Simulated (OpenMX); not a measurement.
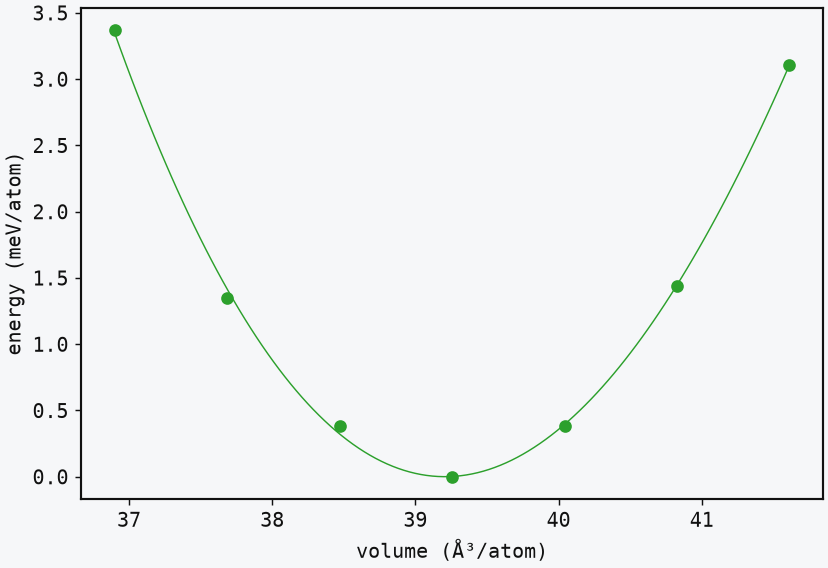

Plotted: energy against volume.

How it was computed, with OpenMX 3.8.5: DFT in numerical atomic orbitals with pseudopotentials, no spin polarisation; energies at scaled volumes of the given cell, shape and fractions fixed, counted from the fit's minimum, third-order Birch-Murnaghan fit. Level: PBE.

For which of these solids was it computed?
A. CdSe, Fm-3m (No. 225)
B. W, Fm-3m (No. 225)
C. Na, Im-3m (No. 229)

C, Na: energy from 0.00 meV/atom to 3.37 meV/atom, V0 39.21 Å³/atom, B0 7.3 GPa. The others give: W, energy from 1.00 meV/atom to 69.48 meV/atom, V0 16.53 Å³/atom, B0 287 GPa; CdSe, energy from 0.05 meV/atom to 20.32 meV/atom, V0 23.83 Å³/atom, B0 58.5 GPa.

Run times: 20 of the runs behind this (PBE single point) took 16 to 98 s of wall time each (median 67 s), on one thread of various Arm Neoverse processors. The hosts were shared with other jobs.
